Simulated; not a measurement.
```
CELL_PARAMETERS angstrom
2.95113 0.00000 0.00000
-1.47556 2.55575 0.00000
0.00000 0.00000 7.35879
ATOMIC_POSITIONS crystal
Cu 0.00000 0.00000 0.00000
Ni 0.33333 0.66667 0.66507
Ni 0.66667 0.33333 0.33493
O 0.00000 0.00000 0.50000
O 0.33333 0.66667 0.18828
O 0.66667 0.33333 0.81172
```

Space group P-3m1; a generated structure, not necessarily the stable one; computed without spin polarisation.

Method: DFT PBE, scalar-relativistic, plane waves, PAW.

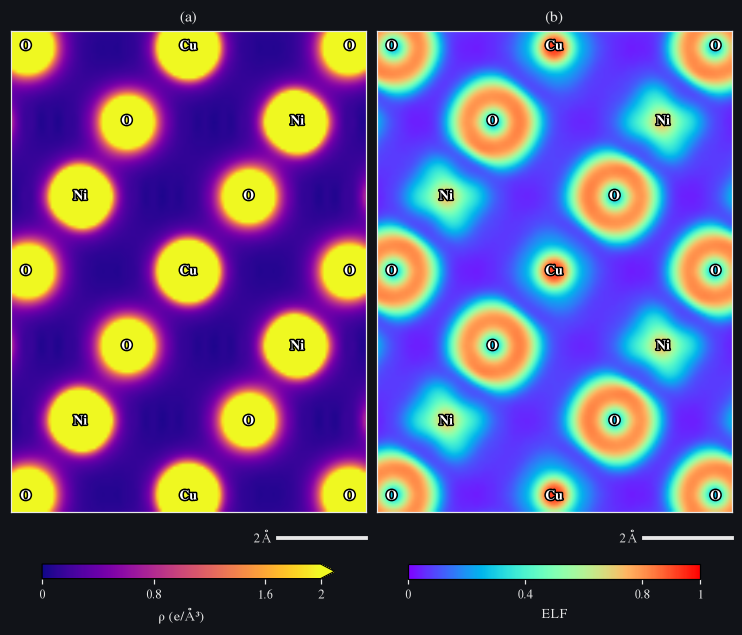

CuNi$_{2}$O$_{3}$. (a) valence pseudo-density; (b) electron localisation function on the (110) plane of the conventional cell.

In a PAW calculation such maps are meaningful between the atoms, not at the nuclei.

### What do the fields say about this system?

Atoms in the plane: Cu, Ni and O.
Ni–O (2.02 Å): ρ is about 0.55 e/Å³ halfway; the ELF peaks at about 0.80 in the valence shell of O, 0.6 Å from its nucleus, and is about 0.20 at the midpoint: no localised pair shows between them.
Cu–O (2.20 Å): ρ is about 0.36 e/Å³ halfway; the ELF peaks at about 0.80 in the valence shell of O, 0.6 Å from its nucleus, and is about 0.15 at the midpoint (no localised pair shows between them).
Ni–O (2.09 Å): ρ at the midpoint is about 0.46 e/Å³; the ELF peaks at about 0.80 in the valence shell of O, 0.6 Å from its nucleus, and is about 0.15 at the midpoint: no localised pair shows between them.
Between the atoms the lowest density in this plane is 0.05 e/Å³.
The features right at Cu and Ni lie inside the PAW spheres, where the map follows smoothed inner orbitals and isn't to be read closely.

Cost: the PBE cell relaxation behind this (6 atoms in its input) took 2.3 min of wall time on one thread of Intel Xeon Platinum 8259CL (Skylake/Cascade Lake), with a peak memory of 0.51 GiB. Launch command: `dft run input.yaml --threads 1 --pin off --max-ram 2560MiB --backend cpu --events-out ev --progress --plain --runs-dir out`. The host was shared, and the program was a development build.
